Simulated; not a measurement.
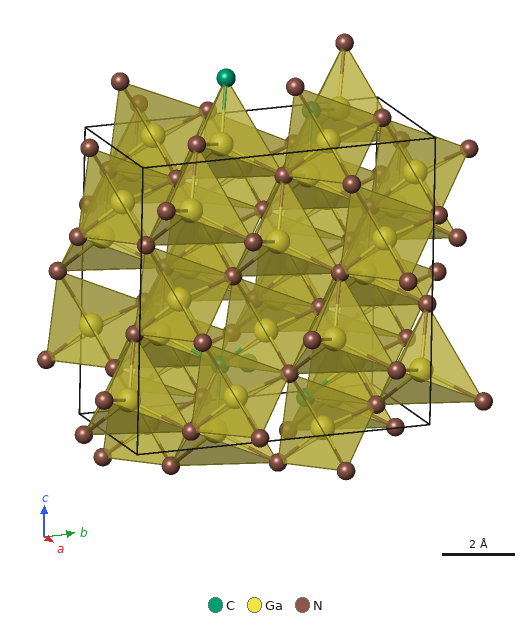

*The structure as given in the input (polyhedral view of the cell of the calculation, seen slightly off an axis; polyhedra are completed across the faces of the cell).*

Run report: Ga₂₃C₃N₂₂, geometry relaxation (part 1 of 4)

The run: geometry relaxation of Ga₂₃C₃N₂₂ (defect cell, 48 atoms in the cell). Method and program: DFT PBE, scalar-relativistic, plane waves, PAW, spin-polarised.

The structure derives from an entry of the Crystallography Open Database.

The input
```yaml
crystal:
  lattice:
    - [3.2184289238, -5.5744824166, -5.2430304959]
    - [-6.4368578476, 0.0, -5.2430304959]
    - [3.2184289238, 5.5744824166, -5.2430304959]
  atoms:
    - { symbol: C, position: [0.3362657836, 0.507101561, 0.1719110879], spin: 0.2 }
    - { symbol: Ga, position: [0.0002894373, 0.166956104, 0.8336227707] }
    - { symbol: Ga, position: [0.666956104, 0.3336227707, 0.0002894373] }
    - { symbol: Ga, position: [0.166956104, 0.8336227707, 0.0002894373] }
    - { symbol: Ga, position: [0.166956104, 0.3336227707, 0.5002894373] }
    - { symbol: Ga, position: [0.8336227707, 0.0002894373, 0.166956104] }
    - { symbol: Ga, position: [0.5002894373, 0.666956104, 0.8336227707] }
    - { symbol: Ga, position: [0.8336227707, 0.5002894373, 0.666956104] }
    - { symbol: Ga, position: [0.5002894373, 0.166956104, 0.3336227707] }
    - { symbol: Ga, position: [0.3336227707, 0.0002894373, 0.666956104] }
    - { symbol: Ga, position: [0.0002894373, 0.666956104, 0.3336227707] }
    - { symbol: Ga, position: [0.666956104, 0.8336227707, 0.5002894373] }
    - { symbol: Ga, position: [0.666956104, 0.5002894373, 0.3336227707] }
    - { symbol: Ga, position: [0.3336227707, 0.166956104, 0.0002894373] }
    - { symbol: Ga, position: [0.0002894373, 0.3336227707, 0.166956104] }
    - { symbol: Ga, position: [0.5002894373, 0.8336227707, 0.166956104] }
    - { symbol: Ga, position: [0.5002894373, 0.3336227707, 0.666956104] }
    - { symbol: Ga, position: [0.166956104, 0.0002894373, 0.3336227707] }
    - { symbol: Ga, position: [0.8336227707, 0.666956104, 0.0002894373] }
    - { symbol: Ga, position: [0.166956104, 0.5002894373, 0.8336227707] }
    - { symbol: Ga, position: [0.8336227707, 0.166956104, 0.5002894373] }
    - { symbol: Ga, position: [0.666956104, 0.0002894373, 0.8336227707] }
    - { symbol: Ga, position: [0.3336227707, 0.666956104, 0.5002894373] }
    - { symbol: Ga, position: [0.0002894373, 0.8336227707, 0.666956104] }
    - { symbol: "N", position: [0.5413772293, 0.708043896, 0.3747105627] }
    - { symbol: "N", position: [0.202159167, 0.3790573607, 0.0463862027], spin: 0.2 }
    - { symbol: "N", position: [0.8747105627, 0.5413772293, 0.208043896] }
    - { symbol: "N", position: [0.3747105627, 0.0413772293, 0.208043896] }
    - { symbol: "N", position: [0.3747105627, 0.5413772293, 0.708043896] }
    - { symbol: "N", position: [0.0413772293, 0.208043896, 0.3747105627] }
    - { symbol: "N", position: [0.708043896, 0.8747105627, 0.0413772293] }
    - { symbol: "N", position: [0.0413772293, 0.708043896, 0.8747105627] }
    - { symbol: "N", position: [0.708043896, 0.3747105627, 0.5413772293] }
    - { symbol: "N", position: [0.5413772293, 0.208043896, 0.8747105627] }
    - { symbol: "N", position: [0.208043896, 0.8747105627, 0.5413772293] }
    - { symbol: "N", position: [0.8747105627, 0.0413772293, 0.708043896] }
    - { symbol: C, position: [0.5477600275, 0.3697425571, 0.2102512075], spin: 0.2 }
    - { symbol: "N", position: [0.208043896, 0.0413772293, 0.8747105627] }
    - { symbol: "N", position: [0.8747105627, 0.208043896, 0.0413772293] }
    - { symbol: C, position: [0.374537297, 0.6984389293, 0.0374446552], spin: 0.2 }
    - { symbol: "N", position: [0.3747105627, 0.208043896, 0.5413772293] }
    - { symbol: "N", position: [0.0413772293, 0.8747105627, 0.208043896] }
    - { symbol: "N", position: [0.708043896, 0.5413772293, 0.8747105627] }
    - { symbol: "N", position: [0.0413772293, 0.3747105627, 0.708043896] }
    - { symbol: "N", position: [0.708043896, 0.0413772293, 0.3747105627] }
    - { symbol: "N", position: [0.5413772293, 0.8747105627, 0.708043896] }
    - { symbol: "N", position: [0.2151588796, 0.5480415519, 0.3727321592], spin: 0.2 }
    - { symbol: "N", position: [0.8747105627, 0.708043896, 0.5413772293] }
  host:
    lattice:
      - [3.2184289238, 0.0, 0.0]
      - [-1.6092144619, 2.7872412083, 0.0]
      - [0.0, 0.0, 5.2430304959]
    atoms:
      - { symbol: Ga, position: [0.3333333333, 0.6666666667, -0.000868312] }
      - { symbol: Ga, position: [0.6666666667, 0.3333333333, 0.499131688] }
      - { symbol: "N", position: [0.3333333333, 0.6666666667, 0.375868312] }
      - { symbol: "N", position: [0.6666666667, 0.3333333333, 0.875868312] }
basis:
  ecutwfc: 420
  xc_grid: 2
kpoints:
  mp_grid: { grid: [2, 2, 2], shift: [0.5, 0.5, 0.5] }
hamiltonian:
  xc: pbe
scf:
  occupations: { method: gaussian, width: 0.01 }
output:
  forces: true
  stress: false
  eigenvalues: true
  populations: true
  charged_corrections:
    defect_position: [0.33362277, 0.50028944, 0.1669561]
    epsilon: [[10.494, 0.0, 0.0], [0.0, 10.494, 0.0], [0.0, 0.0, 11.691]]
  write_density: true
  write_potential: true
  elf: true
  volumetric_format: npy
magnetization:
  spin_polarized: true
relax:
  adjacent_minimum: "off"
  f_tol: 0.025
  max_steps: 60
```

Launched with:
```bash
dft run input.yaml --threads 8 --pin off --max-ram 22528MiB --backend cpu --events-out ev --progress --plain --runs-dir out
```

What the program printed
```
Engine: dft, x86_64-unknown-linux-gnu
Pseudopotentials: kind: paw
Pseudopotential: C, paw, valence charge 4, recommended cutoff 420 eV (normal), C.paw
Pseudopotential: Ga, paw, valence charge 13, recommended cutoff 420 eV (normal), Ga.paw
Pseudopotential: N, paw, valence charge 5, recommended cutoff 420 eV (normal), N.paw
Functional definition: PBE
  parameter kappa = 0.804
  parameter beta = 0.06672455060314922
  exchange = pbe_x(kappa = kappa, mu = beta*pi^2/3)
  correlation = pbe_c(beta = beta)
Crystal: 48 atoms, lattice volume = 564.394 Å³
Basis set: ecut = 420 eV, 11057 PW (Γ), exchange–correlation on 120×120×120 points (8 copies of the dense FFT grid, shifted against one another)
Bands: 259, of which v1, the nominal top of the filled ones, is band 211 counted from 1 (210 counted from 0)
Symmetry: 1 space group operations
Space group: P1 (ITA 1), of the structure as read, at distance tolerance 8.3e-5 Å
Magnetic group: BNS 1.1 (UNI 1), of the structure as read, at distance tolerance 8.3e-5 Å
k-points: 4 of 8 (time reversal used)
Non-local potential: C, projectors of the file, l = 0: 2, l = 1: 2, l = 2: 1
Non-local potential: Ga, projectors of the file, l = 0: 2, l = 1: 2, l = 2: 3, l = 3: 1
Non-local potential: N, projectors of the file, l = 0: 2, l = 1: 2, l = 2: 1
PAW form: soft (Blöchl's): semilocal exchange-correlation on the pseudo side does not see the compensation charge
PAW one-centre angular grid: C, 110 points (default); XC on 64 Gauss nodes
PAW one-centre angular grid: Ga, 590 points (default); XC on 64 Gauss nodes
PAW one-centre angular grid: N, 110 points (default); XC on 64 Gauss nodes
Initial density: superposition of atomic densities (chi_scale 0.1, normalization cell, long waves kept (reshape's long-wave potential 0.18 eV rms))
Starting moments: Σ|m| = 1 μB on 5 of 48 sites
Initial wavefunctions: pseudopotential atomic-orbital guess
Functional: x = pbe(κ = 0.804, μ = 0.2195149727645171), c = pbe(β = 0.06672455060314922)
SCF iter   1: F=—  HF=-96237.365602 eV  |F-HF|=—  |Δ(HF+E_count)|=         —  Δρ=5.23e-2 (↑5.23e-2 ↓5.10e-2)  dr2=6.88e1  dr2_m=3.60e-2  M=0.997 μB ∫|m|=1.045 μB  β_m=0.30  ethr=3.10e-3  ⟨swp⟩=5.1  Hψ=6890  notcnv=0  defer=13
preconditioner: auto → Resta (q_TF=auto, 2.598 Å⁻¹)  ε∞=4.8  [insulator: Δε(μ)=0.030 eV  Ē_g=16.371 eV  σ=0.010 eV  W_gap=0.96  n_scr=166 (ndim 8)  ℏωp=32.1 eV  f_vac=0.000  D(μ)=5.79/eV (n_scr^D=26)  ε∞_Penn≈4.8]
spin=Collinear: Resta preconditioning applied to the charge; magnetization (m = ρ↑ − ρ↓) channel mixes plain (no charge-response kernel on spin).
SCF iter   2: F=—  HF=-96224.662537 eV  |F-HF|=—  |Δ(HF+E_count)|=    1.27e1  Δρ=2.92e-2 (↑2.92e-2 ↓2.89e-2)  dr2=1.85e1  dr2_m=3.33e-2  M=0.692 μB ∫|m|=0.764 μB  β_m=0.30  ethr=3.10e-3  ⟨swp⟩=2.0  Hψ=3001  notcnv=0  defer=353
preconditioner: auto → Kerker (q_TF=auto, 2.598 Å⁻¹)  [metal: Δε(μ)=0.010 eV  Ē_g=16.291 eV  σ=0.010 eV  W_gap=0.50  n_scr=166 (ndim 8)  ℏωp=32.1 eV  f_vac=0.000  D(μ)=51.94/eV (n_scr^D=648)]
spin=Collinear: Kerker preconditioning applied to the charge; magnetization (m = ρ↑ − ρ↓) channel mixes plain (no charge-response kernel on spin).
SCF iter   3: F=—  HF=-96220.790955 eV  |F-HF|=—  |Δ(HF+E_count)|=    3.87e0  Δρ=1.53e-2 (↑1.47e-2 ↓1.53e-2)  dr2=3.31e0  dr2_m=2.54e-2  M=0.991 μB ∫|m|=1.045 μB  β_m=0.30  ethr=3.10e-3  ⟨swp⟩=2.0  Hψ=2845  notcnv=0  defer=353
SCF iter   4: F=—  HF=-96220.274417 eV  |F-HF|=—  |Δ(HF+E_count)|=   5.17e-1  Δρ=4.84e-3 (↑4.68e-3 ↓4.84e-3)  dr2=3.98e-1  dr2_m=1.45e-2  M=0.969 μB ∫|m|=1.030 μB  β_m=0.30  ethr=7.85e-4  ⟨swp⟩=3.2  Hψ=2359  notcnv=0  defer=353
SCF iter   5: F=—  HF=-96220.294134 eV  |F-HF|=—  |Δ(HF+E_count)|=   1.97e-2  Δρ=3.43e-3 (↑3.43e-3 ↓3.30e-3)  dr2=1.64e-1  dr2_m=9.33e-3  M=0.998 μB ∫|m|=1.062 μB  β_m=0.30  ethr=9.46e-5  ⟨swp⟩=2.6  Hψ=2364  notcnv=0  defer=343
SCF iter   6: F=—  HF=-96220.354156 eV  |F-HF|=—  |Δ(HF+E_count)|=   6.00e-2  Δρ=1.92e-3 (↑1.78e-3 ↓1.92e-3)  dr2=3.98e-2  dr2_m=5.76e-3  M=1.000 μB ∫|m|=1.069 μB  β_m=0.30  ethr=3.89e-5  ⟨swp⟩=3.0  Hψ=2387  notcnv=0  defer=343
SCF iter   7: F=—  HF=-96220.365234 eV  |F-HF|=—  |Δ(HF+E_count)|=   1.11e-2  Δρ=1.16e-3 (↑9.99e-4 ↓1.16e-3)  dr2=1.35e-2  dr2_m=3.60e-3  M=1.000 μB ∫|m|=1.076 μB  β_m=0.30  ethr=9.46e-6  ⟨swp⟩=2.0  Hψ=2364  notcnv=0  defer=343
Mixer restart at iter 7: flushing history
spin-set hold released at iteration 7 (site moments contracting): the magnetisation degrees of freedom join the quasi-Newton model from the next iteration; the mixer history was flushed
SCF iter   8: F=—  HF=-96220.367469 eV  |F-HF|=—  |Δ(HF+E_count)|=   2.24e-3  Δρ=8.79e-4 (↑7.66e-4 ↓8.79e-4)  dr2=8.72e-3  dr2_m=2.16e-3  M=1.000 μB ∫|m|=1.082 μB  β_m=0.65  ethr=3.21e-6  ⟨swp⟩=1.2  Hψ=2033  notcnv=0  defer=343
preconditioner: auto → Resta (q_TF=auto, 2.598 Å⁻¹)  ε∞=5.0  [insulator: Δε(μ)=0.019 eV  Ē_g=16.098 eV  σ=0.010 eV  W_gap=0.83  n_scr=166 (ndim 8)  ℏωp=32.1 eV  f_vac=0.006  D(μ)=13.57/eV (n_scr^D=86)  ε∞_Penn≈5.0]
spin=Collinear: Resta preconditioning applied to the charge; magnetization (m = ρ↑ − ρ↓) channel mixes plain (no charge-response kernel on spin).
SCF iter   9: F=—  HF=-96220.373369 eV  |F-HF|=—  |Δ(HF+E_count)|=   5.90e-3  Δρ=4.52e-4 (↑2.30e-4 ↓4.52e-4)  dr2=3.92e-3  dr2_m=2.10e-4  M=1.000 μB ∫|m|=1.105 μB  β_m=0.60  ethr=2.07e-6  ⟨swp⟩=2.5  Hψ=3058  notcnv=0  defer=343
SCF iter  10: F=—  HF=-96220.373457 eV  |F-HF|=—  |Δ(HF+E_count)|=   8.79e-5  Δρ=1.65e-4 (↑1.05e-4 ↓1.65e-4)  dr2=4.05e-4  dr2_m=3.42e-5  M=1.000 μB ∫|m|=1.111 μB  β_m=0.72  ethr=9.31e-7  ⟨swp⟩=2.0  Hψ=2733  notcnv=0  defer=343
SCF iter  11: F=—  HF=-96220.373560 eV  |F-HF|=—  |Δ(HF+E_count)|=   1.03e-4  Δρ=7.62e-5 (↑6.34e-5 ↓7.62e-5)  dr2=9.96e-5  dr2_m=5.07e-6  M=1.000 μB ∫|m|=1.112 μB  β_m=0.65  ethr=9.62e-8  ⟨swp⟩=2.0  Hψ=3238  notcnv=0  defer=343
SCF iter  12: F=—  HF=-96220.373554 eV  |F-HF|=—  |Δ(HF+E_count)|=   5.66e-6  Δρ=5.26e-5 (↑2.21e-5 ↓5.26e-5)  dr2=3.10e-5  dr2_m=4.39e-6  M=1.000 μB ∫|m|=1.112 μB  β_m=0.76  ethr=2.36e-8  ⟨swp⟩=2.0  Hψ=3288  notcnv=0  defer=343
SCF iter  13: F=—  HF=-96220.373559 eV  |F-HF|=—  |Δ(HF+E_count)|=   4.69e-6  Δρ=1.65e-5 (↑7.85e-6 ↓1.65e-5)  dr2=3.33e-6  dr2_m=3.29e-7  M=1.000 μB ∫|m|=1.111 μB  β_m=0.80  ethr=3.71e-9  ⟨swp⟩=16.5  Hψ=19502  notcnv=0
SCF iter  14: F=-96220.373559 eV  HF=-96220.373560 eV  |F-HF|=7.71e-7  |Δ(HF+E_count)|=   6.53e-7  Δρ=6.73e-6 (↑5.93e-6 ↓6.73e-6)  dr2=9.02e-7  dr2_m=3.51e-8  M=1.000 μB ∫|m|=1.111 μB  ethr=7.90e-10  ⟨swp⟩=9.0  Hψ=13466  notcnv=0
SCF 1 converged in 14 iterations: F = -96220.373559 eV  dr2 = 9.02e-7
  greatest PAW one-centre occupation: 0.995 electrons in one spin orbital (limit 2), on the Ga atom at site 14 (counted from 0), in its partial waves of l = 2
relax step   1: F+E_penalty+E_count = -96220.37355889 eV  Δ(F+E_penalty+E_count) = +0.000e0 eV  max|allowed force component| = 3.052e0 eV/Å  Δτ_max = 0.0000 Å  (14 SCF iters, dr2 threshold 1.56e-5 eV, accepted)
Initial density: handed on by an earlier stage of this run
Starting moments: Σ|m| = 1 μB on 5 of 48 sites; this step starts from the density that it was given
Initial wavefunctions: those handed on with the density
iter 1 solved again at ethr=1.76e-4 eV; its pass at ethr=3.10e-3 eV (dr2=7.41e-1 eV) is discarded
SCF iter   1: F=—  HF=-96222.451317 eV  |F-HF|=—  |Δ(HF+E_count)|=         —  Δρ=6.86e-3 (↑6.86e-3 ↓6.66e-3)  dr2=7.46e-1  dr2_m=4.48e-3  M=1.000 μB ∫|m|=1.111 μB  β_m=0.30  ethr=1.76e-4  ⟨swp⟩=1.0  Hψ=6136  notcnv=0  defer=351
preconditioner: auto → Kerker (q_TF=auto, 2.598 Å⁻¹)  [metal: Δε(μ)=0.006 eV  Ē_g=16.114 eV  σ=0.010 eV  W_gap=0.35  n_scr=166 (ndim 8)  ℏωp=32.1 eV  f_vac=0.010  D(μ)=32.32/eV (n_scr^D=316)]
spin=Collinear: Kerker preconditioning applied to the charge; magnetization (m = ρ↑ − ρ↓) channel mixes plain (no charge-response kernel on spin).
SCF iter   2: F=—  HF=-96222.373421 eV  |F-HF|=—  |Δ(HF+E_count)|=   7.79e-2  Δρ=4.75e-3 (↑4.75e-3 ↓4.54e-3)  dr2=3.52e-1  dr2_m=2.45e-3  M=1.000 μB ∫|m|=1.110 μB  β_m=0.60  ethr=1.76e-4  ⟨swp⟩=2.0  Hψ=2338  notcnv=0  defer=351
preconditioner: auto → Resta (q_TF=auto, 2.598 Å⁻¹)  ε∞=5.0  [insulator: Δε(μ)=0.013 eV  Ē_g=16.118 eV  σ=0.010 eV  W_gap=0.62  n_scr=166 (ndim 8)  ℏωp=32.1 eV  f_vac=0.010  D(μ)=22.49/eV (n_scr^D=196)  ε∞_Penn≈5.0]
spin=Collinear: Resta preconditioning applied to the charge; magnetization (m = ρ↑ − ρ↓) channel mixes plain (no charge-response kernel on spin).
SCF iter   3: F=—  HF=-96222.307898 eV  |F-HF|=—  |Δ(HF+E_count)|=   6.55e-2  Δρ=9.15e-4 (↑8.34e-4 ↓9.15e-4)  dr2=2.02e-2  dr2_m=1.78e-4  M=1.000 μB ∫|m|=1.106 μB  β_m=0.62  ethr=8.37e-5  ⟨swp⟩=2.6  Hψ=2934  notcnv=0  defer=351
SCF iter   4: F=—  HF=-96222.305421 eV  |F-HF|=—  |Δ(HF+E_count)|=   2.48e-3  Δρ=3.67e-4 (↑3.00e-4 ↓3.67e-4)  dr2=2.67e-3  dr2_m=4.66e-5  M=1.000 μB ∫|m|=1.106 μB  β_m=0.69  ethr=4.81e-6  ⟨swp⟩=2.0  Hψ=2697  notcnv=0  defer=351
SCF iter   5: F=—  HF=-96222.305376 eV  |F-HF|=—  |Δ(HF+E_count)|=   4.53e-5  Δρ=2.37e-4 (↑1.57e-4 ↓2.37e-4)  dr2=1.13e-3  dr2_m=2.65e-5  M=1.000 μB ∫|m|=1.104 μB  β_m=0.65  ethr=6.35e-7  ⟨swp⟩=2.0  Hψ=3244  notcnv=0  defer=351
SCF iter   6: F=—  HF=-96222.305301 eV  |F-HF|=—  |Δ(HF+E_count)|=   7.53e-5  Δρ=1.00e-4 (↑5.68e-5 ↓1.00e-4)  dr2=1.91e-4  dr2_m=6.76e-6  M=1.000 μB ∫|m|=1.104 μB  β_m=0.65  ethr=2.67e-7  ⟨swp⟩=2.0  Hψ=2310  notcnv=0  defer=351
iter 7 did not close the SCF: its close was put off for a magnetic moment that had not settled (scf_convergence_deferred on its scf_iter line)
SCF iter   7: F=-96222.305294 eV  HF=-96222.305310 eV  |F-HF|=1.58e-5  |Δ(HF+E_count)|=   9.32e-6  Δρ=5.03e-5 (↑2.81e-5 ↓5.03e-5)  dr2=3.82e-5  dr2_m=1.79e-6  M=1.000 μB ∫|m|=1.104 μB  β_m=0.62  ethr=2.38e-8  ⟨swp⟩=15.0  Hψ=17051  notcnv=0
SCF iter   8: F=-96222.305314 eV  HF=-96222.305313 eV  |F-HF|=1.71e-6  |Δ(HF+E_count)|=   2.74e-6  Δρ=1.29e-5 (↑1.29e-5 ↓1.28e-5)  dr2=3.56e-6  dr2_m=5.52e-8  M=1.000 μB ∫|m|=1.103 μB  ethr=9.08e-9  ⟨swp⟩=8.9  Hψ=14471  notcnv=0
SCF 2 converged in 8 iterations: F = -96222.305314 eV  dr2 = 3.56e-6
[... from here on the iterations of each SCF are left out, up to the last one ...]
relax step   2: F+E_penalty+E_count = -96222.30531442 eV  Δ(F+E_penalty+E_count) = -1.932e0 eV  max|allowed force component| = 2.859e0 eV/Å  Δτ_max = 0.1971 Å  (8 SCF iters, dr2 threshold 1.00e-4 eV, accepted)
[... from here on the SCF iterations and repeated set-up lines of each step are left out, up to the last step ...]
SCF 3 converged in 7 iterations: F = -96223.442751 eV  dr2 = 4.80e-6
relax step   3: F+E_penalty+E_count = -96223.44275149 eV  Δ(F+E_penalty+E_count) = -1.137e0 eV  max|allowed force component| = 1.198e0 eV/Å  Δτ_max = 0.1978 Å  (7 SCF iters, dr2 threshold 1.00e-4 eV, accepted)
SCF 4 converged in 6 iterations: F = -96223.523742 eV  dr2 = 2.71e-5
relax step   4: F+E_penalty+E_count = -96223.52374184 eV  Δ(F+E_penalty+E_count) = -8.099e-2 eV  max|allowed force component| = 1.379e0 eV/Å  Δτ_max = 0.1811 Å  (6 SCF iters, dr2 threshold 1.00e-4 eV, accepted)
SCF 5 converged in 6 iterations: F = -96223.686095 eV  dr2 = 5.42e-6
relax step   5: F+E_penalty+E_count = -96223.68609509 eV  Δ(F+E_penalty+E_count) = -1.624e-1 eV  max|allowed force component| = 1.816e-1 eV/Å  Δτ_max = 0.0986 Å  (6 SCF iters, dr2 threshold 1.00e-4 eV, accepted)
SCF 6 converged in 7 iterations: F = -96223.693233 eV  dr2 = 4.15e-8
relax step   6: F+E_penalty+E_count = -96223.69323286 eV  Δ(F+E_penalty+E_count) = -7.138e-3 eV  max|allowed force component| = 8.184e-2 eV/Å  Δτ_max = 0.0147 Å  (7 SCF iters, dr2 threshold 2.06e-6 eV, accepted)
```

Cost: the PBE relaxation behind this (48 atoms in its input) took 4 min on 8 threads of Intel Xeon Platinum 8259CL (Skylake/Cascade Lake), with a peak memory of 5.3 GiB. The machine was shared with other jobs. The program was a development build.
